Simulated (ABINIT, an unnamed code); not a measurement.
# Excitons of LiBr (Fm-3m): kernels and approximations, part 3 of 3

Aim: the absorption spectrum of LiBr (Fm-3m) with electron-hole interaction, and what each part of the kernel does.

ABINIT 10.8.3 and the unnamed code; PBE and many-body steps on it, plane waves. Known limits of the many-body steps: not at the basis limit; no spin-orbit coupling; bindings not settled in the k mesh.

So far. Step 9 (Dielectric constant by perturbation theory): The field response gives a mean ε∞ of 3.42, which the model screening below takes as its input. Step 11 (Empty states on the mesh, 6×6×6 mesh, 19 bands): On this mesh the gap is 5.025 eV.

## (12) Shifted k mesh (6×6×6)

This step: Bethe-Salpeter equation on PBE with a scissors shift, plane waves, norm-conserving pseudopotentials.

Contents of run.abi:

```
acell 3*1.0 Angstrom
rprim 
  0.000000000000 2.750650000000 2.750650000000
  2.750650000000 0.000000000000 2.750650000000
  2.750650000000 2.750650000000 0.000000000000
ntypat 2
znucl 3 35
natom 2
typat 1 2
xred 
  0.000000000000 0.000000000000 0.000000000000
  0.500000000000 0.500000000000 0.500000000000
pp_dirpath "pseudos"
pseudos "Li.upf, Br.upf"
ecut 33
ngkpt 6 6 6
nshiftk 1
shiftk 0.11 0.21 0.31
kptopt 3
chksymbreak 0
istwfk *1
occopt 1
irdwfk 1
optdriver 99
bs_calctype 1
mbpt_sciss 2.168 eV
bs_loband 3
nband 9
bs_exchange_term 1
bs_coulomb_term 21
bs_coupling 0
bs_algorithm 2
bs_freq_mesh 0 13 0.1 eV
zcut 0.15 eV
ecuteps 3
ecutwfn 16.5
inclvkb 2
mdf_epsinf 3.42
irdden 1
bs_haydock_niter 300
bs_haydock_tol -0.02 0
indata_prefix "in"
outdata_prefix "out"
tmpdata_prefix "tmp"
```

Command:

```sh
OMP_NUM_THREADS=1 mpirun -n 8 abinit run.abi > log
```

Numbers of over 12 decimals in the logs are rounded to 6 here.

Log:

```text
.Version 10.8.3 of ABINIT. v10.8.2 released Aug 2026.

 Symmetries : space group Fm -3 m (#225); Bravais cF (face-center cubic)
[... echo of the input left out ...]
== DATASET  1 ==================================================================
-   mpi_nproc: 8, omp_nthreads: 1 (-1 if OMP is not activated)

--- !DatasetInfo
iteration_state: {dtset: 1, }
dimensions: {natom: 2, nkpt: 216, mband: 9, nsppol: 1, nspinor: 1, nspden: 1, mpw: 917, }
cutoff_energies: {ecut:  16.5, pawecutdg:  -1.0, }
[...]
0.1000   3.4559   0.0012   2.9352   0.0006   3.2500   0.0009
   0.2000   3.4571   0.0024   2.9357   0.0011   3.2510   0.0019
[...]
0.8000   3.4814   0.0098   2.9470   0.0046   3.2697   0.0076
   0.9000   3.4883   0.0111   2.9503   0.0051   3.2751   0.0086

== END DATASET(S) ==============================================================
================================================================================

 -outvars: echo values of variables after computation  --------
           etotal      0.0000000000E+00
            nband           9
             nkpt         216
          spgroup         225
 [... the other variables as echoed above ...]

 Calculation completed.
```

Numbers from this step:

* direct gap of the transition levels: 7.193 eV
* transitions in the window: 2592
* Coulomb term of one mesh cell: 0.5746 eV

The ε₂ has structure finer than the step of the table below, so its rows give means over 1 eV, whole bins alone (the curve runs from 0 to 13 eV). Peaks (eV: height): BSE 7.1: 9.71, 8.2: 5.47, 10.0: 6.77; no electron-hole interaction 8.2: 4.17, 9.7: 7.43, 11.3: 7.63; Kohn-Sham, no shift 6.1: 4.17, 7.5: 7.34, 9.1: 7.64.

Mean over the three Cartesian directions of q; broadening 0.15 eV; transition window only. Limits: finite bands, cutoff and mesh; no spin-orbit coupling; exciton not shown settled in the k mesh. Table of ε₂ by photon energy; means over each step:

```
photon energy (eV)      BSE  no electron-hole interaction  Kohn-Sham, no shift
                 1  0.00967                       0.00576               0.0125
                 2   0.0214                        0.0123               0.0284
                 3   0.0386                        0.0208               0.0540
                 4   0.0701                        0.0332                0.114
                 5    0.150                        0.0546                0.522
                 6    0.829                         0.103                 2.90
                 7     6.42                         0.415                 5.59
                 8     4.67                          2.51                 5.69
                 9     3.79                          4.97                 7.17
                10     5.32                          5.80                 4.96
                11     4.49                          7.12                 2.60
                12     3.04                          5.40                 1.25
```

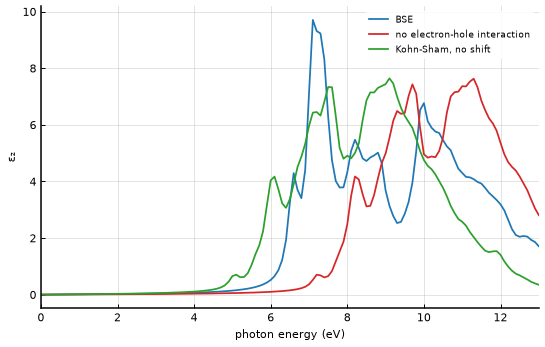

ε₂, plotted against photon energy.

## (13) Empty states on the mesh, 8×8×8 mesh, 19 bands

This step: DFT, PBE, plane waves, norm-conserving pseudopotentials.

Contents of run.abi:

```
acell 3*1.0 Angstrom
rprim 
  0.000000000000 2.750650000000 2.750650000000
  2.750650000000 0.000000000000 2.750650000000
  2.750650000000 2.750650000000 0.000000000000
ntypat 2
znucl 3 35
natom 2
typat 1 2
xred 
  0.000000000000 0.000000000000 0.000000000000
  0.500000000000 0.500000000000 0.500000000000
pp_dirpath "pseudos"
pseudos "Li.upf, Br.upf"
ecut 33
ngkpt 8 8 8
nshiftk 1
shiftk 0.11 0.21 0.31
kptopt 3
chksymbreak 0
iscf -2
irdden 1
istwfk *1
nband 19
nbdbuf 4
tolwfr 1e-09
nstep 60
prtvol 0
indata_prefix "in"
outdata_prefix "out"
tmpdata_prefix "tmp"
```

Log:

```text
.Version 10.8.3 of ABINIT. v10.8.2 released Aug 2026.

 Symmetries : space group Fm -3 m (#225); Bravais cF (face-center cubic)
[... echo of the input left out ...]
== DATASET  1 ==================================================================
-   mpi_nproc: 8, omp_nthreads: 1 (-1 if OMP is not activated)

--- !DatasetInfo
iteration_state: {dtset: 1, }
dimensions: {natom: 2, nkpt: 512, mband: 19, nsppol: 1, nspinor: 1, nspden: 1, mpw: 2618, }
cutoff_energies: {ecut:  33.0, pawecutdg:  -1.0, }
[...]
-1.60726   -0.47066    0.02132    0.02242    0.02274    0.20602    0.40629    0.40929
   0.40976    0.46021    0.47195    0.47491    0.51260    0.52343    0.53943    0.84064
   1.08336    1.08527    1.10162
 prteigrs : prtvol=0 or 1, do not print more k-points.

== END DATASET(S) ==============================================================
================================================================================

 -outvars: echo values of variables after computation  --------
            nband          19
             nkpt         512
          spgroup         225
 [... the other variables as echoed above ...]

 Calculation completed.
```

This step gave:

| Item | Value |
| --- | --- |
| gap | 4.986 eV |
| k of the valence top | -0.1112, -0.0987, -0.2112 |
| k of the conduction bottom | 0.0138, 0.0263, 0.0388 |
| least direct gap | 4.987 eV |
| k points computed | 512 |
| lowest point of the top converged band, above the valence top | 14.06 eV |

On this mesh the gap is 4.986 eV.

## (14) Denser, shifted k mesh (8×8×8)

This step: Bethe-Salpeter equation on PBE with a scissors shift, plane waves, norm-conserving pseudopotentials.

run.abi: that of step 13 with these lines changed.

```diff
@@ -20,10 +20,23 @@
 chksymbreak 0
-iscf -2
+istwfk *1
+occopt 1
+irdwfk 1
+optdriver 99
+bs_calctype 1
+mbpt_sciss 2.168 eV
+bs_loband 3
+nband 9
+bs_exchange_term 1
+bs_coulomb_term 21
+bs_coupling 0
+bs_algorithm 2
+bs_freq_mesh 0 13 0.1 eV
+zcut 0.15 eV
+ecuteps 3
+ecutwfn 16.5
+inclvkb 2
+mdf_epsinf 3.42
 irdden 1
-istwfk *1
-nband 19
-nbdbuf 4
-tolwfr 1e-09
-nstep 60
-prtvol 0
+bs_haydock_niter 300
+bs_haydock_tol -0.02 0
 indata_prefix "in"
```

Log:

```text
.Version 10.8.3 of ABINIT. v10.8.2 released Aug 2026.

 Symmetries : space group Fm -3 m (#225); Bravais cF (face-center cubic)
[... echo of the input left out ...]
== DATASET  1 ==================================================================
-   mpi_nproc: 8, omp_nthreads: 1 (-1 if OMP is not activated)

--- !DatasetInfo
iteration_state: {dtset: 1, }
dimensions: {natom: 2, nkpt: 512, mband: 9, nsppol: 1, nspinor: 1, nspden: 1, mpw: 922, }
cutoff_energies: {ecut:  16.5, pawecutdg:  -1.0, }
[...]
0.1000   3.4477   0.0012   2.9295   0.0006   3.2424   0.0009
   0.2000   3.4489   0.0024   2.9301   0.0011   3.2433   0.0018
[...]
0.8000   3.4729   0.0097   2.9413   0.0045   3.2619   0.0075
   0.9000   3.4797   0.0110   2.9445   0.0051   3.2673   0.0085

== END DATASET(S) ==============================================================
================================================================================

 -outvars: echo values of variables after computation  --------
           etotal      0.0000000000E+00
            nband           9
             nkpt         512
          spgroup         225
 [... the other variables as echoed above ...]

 Calculation completed.
```

Numbers from this step:

| Item | Value |
| --- | --- |
| direct gap of the transition levels | 7.155 eV |
| transitions in the window | 6144 |
| Coulomb term of one mesh cell | 0.4309 eV |

The ε₂ has structure finer than the step of the table below, so its rows give means over 0.5 eV, whole bins alone (the curve runs from 0 to 13 eV). Peaks (eV: height): BSE 7.50: 9.07, 8.80: 6.54, 10.00: 7.74; no electron-hole interaction 8.90: 5.36, 9.70: 7.97, 10.70: 7.20; Kohn-Sham, no shift 6.70: 5.37, 7.50: 7.97, 8.60: 7.15.

Mean over the three Cartesian directions of q; broadening 0.15 eV; transition window only. Limits: finite bands, cutoff and mesh; no spin-orbit coupling; exciton not shown settled in the k mesh. Table of ε₂ by photon energy; means over each step:

```
photon energy (eV)      BSE  no electron-hole interaction  Kohn-Sham, no shift
               0.5  0.00465                        0.0028              0.00602
               1.0  0.00952                       0.00570               0.0123
               1.5   0.0149                       0.00879               0.0194
               2.0   0.0211                        0.0122               0.0278
               2.5   0.0285                        0.0160               0.0384
               3.0   0.0378                        0.0205               0.0525
               3.5   0.0503                        0.0259               0.0729
               4.0   0.0680                        0.0326                0.106
               4.5   0.0949                        0.0414                0.181
               5.0    0.141                        0.0532                0.461
               5.5    0.234                        0.0704                 1.18
               6.0    0.513                        0.0976                 2.92
               6.5     2.60                         0.150                 4.51
               7.0     6.46                         0.345                 4.87
               7.5     7.38                         0.861                 7.11
               8.0     4.29                          2.26                 5.61
               8.5     4.19                          3.96                 6.59
               9.0     4.64                          4.88                 7.05
               9.5     3.19                          6.45                 6.15
              10.0     6.12                          6.36                 4.39
              10.5     5.14                          5.84                 4.22
              11.0     4.24                          7.09                 2.76
              11.5     3.41                          6.71                 1.82
              12.0     3.51                          4.67                 1.20
              12.5     2.42                          4.52                0.642
```

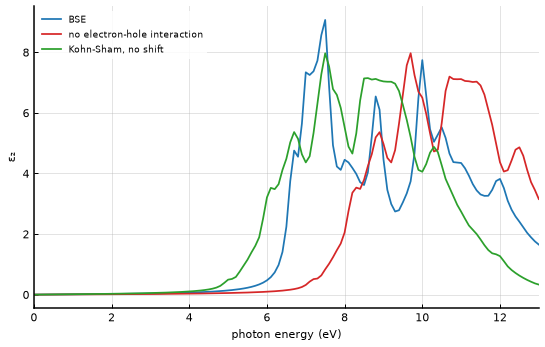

ε₂ against photon energy.

## (15) Negative scissors

Contents of run.abi:

```
acell 3*1.0 Angstrom
rprim 
  0.000000000000 2.750650000000 2.750650000000
  2.750650000000 0.000000000000 2.750650000000
  2.750650000000 2.750650000000 0.000000000000
ntypat 2
znucl 3 35
natom 2
typat 1 2
xred 
  0.000000000000 0.000000000000 0.000000000000
  0.500000000000 0.500000000000 0.500000000000
pp_dirpath "pseudos"
pseudos "Li.upf, Br.upf"
ecut 33
ngkpt 6 6 6
nshiftk 1
shiftk 0 0 0
kptopt 1
chksymbreak 0
istwfk *1
occopt 1
irdwfk 1
optdriver 99
bs_calctype 1
mbpt_sciss -3.0 eV
bs_loband 4
nband 7
bs_exchange_term 1
bs_coulomb_term 11
bs_coupling 0
bs_algorithm 1
bs_freq_mesh 0 5 0.05 eV
zcut 0.15 eV
ecuteps 4
ecutwfn 16.5
inclvkb 2
irdscr 1
indata_prefix "in"
outdata_prefix "out"
tmpdata_prefix "tmp"
```

Log:

```text
.Version 10.8.3 of ABINIT. v10.8.2 released Aug 2026.

 Symmetries : space group Fm -3 m (#225); Bravais cF (face-center cubic)
[... echo of the input left out ...]
== DATASET  1 ==================================================================
-   mpi_nproc: 8, omp_nthreads: 1 (-1 if OMP is not activated)

--- !DatasetInfo
iteration_state: {dtset: 1, }
dimensions: {natom: 2, nkpt: 16, mband: 7, nsppol: 1, nspinor: 1, nspden: 1, mpw: 934, }
cutoff_energies: {ecut:  16.5, pawecutdg:  -1.0, }
electrons: {nelect:   1.00000000E+01, charge:   0.00000000E+00, occopt:   1.00000000E+00, tsmear:   1.00000000E-02, }

 Exciton: Calculation of dielectric properties by solving the Bethe-Salpeter equation
 in frequency domain and reciprocal space on a transitions basis set.
 Based on a program developed by L. Reining, V. Olevano, F. Sottile,
 S. Albrecht, and G. Onida. Incorporated in ABINIT by M. Giantomassi.

.Using double precision arithmetic ; gwpc =  8

[... cell and pseudopotentials left out ...]
--------------------------------------------------------------------------------

 ==== K-mesh for the wavefunctions ====
 Number of points in the irreducible wedge :    16
[... list of points left out ...]
 Together with 48 symmetry operations and time-reversal symmetry
 yields   216 points in the full Brillouin Zone.

 ==== Q-mesh for the screening function ====
 Number of points in the irreducible wedge :    16
[... list of points left out ...]
 Together with 48 symmetry operations and time-reversal symmetry
 yields   216 points in the full Brillouin Zone.

 vcoul_init : cutoff-mode = AUXILIARY_FUNCTION
 q-points for optical limit:   1
     1)      0.000010    0.000020    0.000030
 setmesh: FFT mesh size selected  =    20x   20x   20
[...]
Number of electrons calculated from density =    9.9947; Expected =   10.0000
 average of density, n =  0.035583
 r_s =    1.8861
 omega_plasma =   18.1960 [eV]

. Writing resonant excitonic Hamiltonian on file out_BSR; file size=   0.01 [Gb].
 Direct diagonalization of the resonant excitonic Hamiltonian, Matrix size= 864
. Using LAPACK sequential version.
 Excitonic eigenvalues in eV up to n=   32
   1.26868   1.26945   1.84243   1.90755   1.91245   2.13306   2.13333   2.13336
   2.14362   2.14362   2.16014   2.16393   2.16415   2.18211   2.18232   2.20183
   2.20183   2.20190   2.22164   2.23218   2.23263   2.24276   2.24381   2.24392
   2.26902   2.26903   2.42493   2.42520   2.45632   2.46402   2.46413   2.46468

 First excitonic eigenvalue=    1.27 [eV]
 Last  excitonic eigenvalue=    7.89 [eV]

 GW  direct gap       1.94  0.00 [eV]
 EXC direct gap       1.27  0.00 [eV]
 EXC binding energy   0.67  0.00 [eV]

 Excitonic eigenvalues up to the GW energy gap [eV]
  1 (  1.27  0.00)
  2 (  1.27  0.00)
  3 (  1.84  0.00)
  4 (  1.91  0.00)
  5 (  1.91  0.00)

 Macroscopic dielectric function:
 omega [eV] <KS_RPA_nlf>  <GW_RPA_nlf>  <BSE>
   0.0000   2.7842   0.0000   4.0353   0.0000   5.6519   0.0000
   0.0500   2.7843   0.0005   4.0358   0.0029   5.6543   0.0147
   0.1000   2.7846   0.0010   4.0372   0.0059   5.6615   0.0296
[...]
0.4000   2.7896   0.0040   4.0667   0.0241   5.8119   0.1318
   0.4500   2.7910   0.0045   4.0752   0.0273   5.8574   0.1532

 Writing KS-RPA macroscopic dielectric function without local fields to file: out_RPA_NLF_MDF
 Writing GW-RPA macroscopic dielectric function without local fields to file: out_GW_NLF_MDF
 Writing EXC Macroscopic dielectric function to file: out_EXC_MDF

== END DATASET(S) ==============================================================
================================================================================

 -outvars: echo values of variables after computation  --------
           etotal      0.0000000000E+00
            nband           7
             nkpt          16
          spgroup         225
 [... the other variables as echoed above ...]

 Calculation completed.
```

The run ended normally, though the input holds a fault or crude settings.

The fault put into this input: negative scissors.

## (16) The runs together

```
                                   run   mesh  transitions  broadening (eV)  direct gap (eV)  lowest state (eV)  binding (eV)  mesh cell's term (eV)  tallest peak (eV)  height
                              excitons  6×6×6         1944             0.15            7.106              6.412         0.694                  0.620               7.00    11.1
            triplet (no exchange term)  6×6×6         1296             0.15            7.106              6.384         0.722                  0.620                  -       -
                   beyond Tamm-Dancoff  6×6×6          864             0.15            7.106              6.440         0.666                  0.620               7.10    10.2
RPA with local fields (no direct term)  6×6×6         1944             0.15            7.106                  -             -                      -              12.30    7.00
                       model screening  6×6×6         1944             0.15            7.106                  -             -                  0.575               7.20    9.91
                shifted k mesh (6×6×6)  6×6×6         2592             0.15            7.193                  -             -                  0.575               7.10    9.71
        denser, shifted k mesh (8×8×8)  8×8×8         6144             0.15            7.155                  -             -                  0.431               7.50    9.07
```

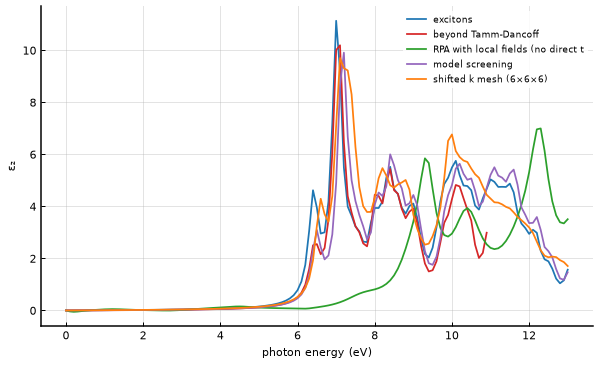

The spectra of the runs.

## (17) Results

```yaml
excitons: lowest state 6.412 eV (not settled in the k mesh)
triplet_no_exchange_term: lowest state 6.384 eV (not settled in the k mesh)
beyond_tamm_dancoff: lowest state 6.440 eV (not settled in the k mesh)
rpa_with_local_fields_no_direct_term: tallest peak 12.3 eV
model_screening: tallest peak 7.2 eV
shifted_k_mesh_6x6x6: tallest peak 7.1 eV
denser_shifted_k_mesh_8x8x8: tallest peak 7.5 eV
```

What this shows: On the 6×6×6 mesh the lowest exciton lies at 6.412 eV, 0.694 eV below the direct gap; one cell of the mesh carries a screened Coulomb term of 0.62 eV, so this binding is not shown settled. Triplet (no exchange term), against «excitons (6×6×6)»: the lowest state moves by −0.028 eV (keys changed: nband, bs_exchange_term and bs_freq_mesh). Triplets are dark. Beyond Tamm-Dancoff, against «excitons (6×6×6)»: the lowest state moves by +0.028 eV (keys changed: bs_loband, nband, bs_coupling and bs_freq_mesh). RPA with local fields (no direct term), against «excitons (6×6×6)»: the tallest peak goes from 7.00 eV to 12.30 eV (keys changed: bs_coulomb_term, bs_algorithm, bs_haydock_niter and bs_haydock_tol). Model screening, against «excitons (6×6×6)»: the tallest peak goes from 7.00 eV to 7.20 eV (keys changed: bs_coulomb_term, bs_algorithm, irdscr, mdf_epsinf, irdden, bs_haydock_niter and bs_haydock_tol). Shifted k mesh (6×6×6), against «model screening (6×6×6)»: the tallest peak goes from 7.20 eV to 7.10 eV (keys changed: shiftk, kptopt, nband and ecuteps). Denser, shifted k mesh (8×8×8), against «shifted k mesh (6×6×6)»: the tallest peak goes from 7.10 eV to 7.50 eV (keys changed: ngkpt). For «beyond Tamm-Dancoff» the program prints the energy to 0.01 eV alone, so further digits and smaller shifts mean nothing. A rigid shift treats all transitions alike. In the G0W0 table the openings from the upper filled bands to the empty bands at the same k run from +2.17 to +2.34 eV (median +2.34), where the shift is +2.17 eV, so peaks stand off by such differences. Lines within a few meV of each other can be one level split by numerical noise, or distinct levels. Screening is static and electronic alone, and only transitions inside the band window count. The many-body steps are scalar-relativistic: spin-orbit coupling is not in them.

[Paths, hosts, dates, memory and timing lines, banners, echoed tables and standing remarks are left out of the program output.]

[Logs are printed without paths, hosts, clocks, repeated set-up lines and the standing remarks that a program may print on its own settings, such as how far it seeks lower states.]

[Runs of the session that timed out or met a known fault of the program may be left out.]

[Hosts, paths, dates, database ids (printed as entryN), source tags and the programs' standing remarks are cut or masked in the printed files.]

[G0W0 gaps are taken among the corrected bands and points alone; a level outside them can change the order at an edge.]

[Where the unnamed code stands beside ABINIT at settings called matched, ABINIT's density can come from a denser mesh and the files from another edition; pairs whose starting gaps differed by over 0.03 eV were left out, so agreement reads better than it is.]
